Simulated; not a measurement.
# Real and imaginary parts of ε for MgTe

MgTe (space group F4̄3m, No. 216), a = 6.464 Å. The program computed the response with PBE, for independent particles, on a mesh of 10 × 10 × 10 k-points, with Gaussian lines of 0.74 eV full width.

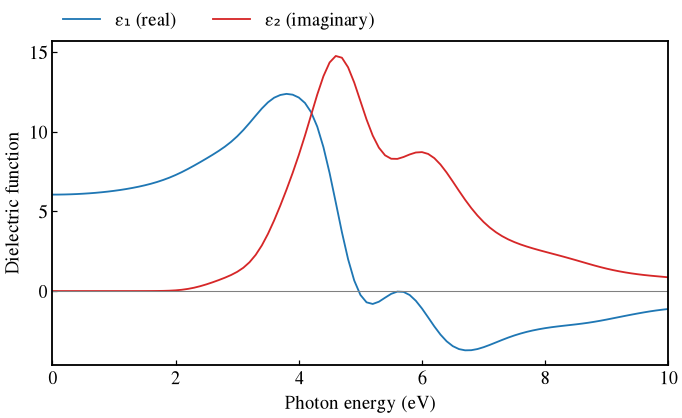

## Questions

1. What refractive index does the plot give for light well below the gap?
2. At which photon energy is ε₂ largest?

## Answers

1. √6.05 = 2.46.
2. At 4.6 eV.

Weak waves in the curves can still stem from the k-mesh. Excitons are missing, so measured absorption is stronger near its onset. Local fields are left out too. Two errors of the gap work against each other: PBE as a rule makes it too small, and leaving out spin–orbit coupling, which is sizeable for Te, as a rule makes it too large. MgTe normally takes another structure (P6₃mc).

Run time: 2.6 s on 16 threads of Arm Neoverse V2, shared host (SCF and optical response, PBE, MgTe, 2 atoms, k-mesh 4×4×4, cutoff 420 eV, dense mesh 10×10×10).
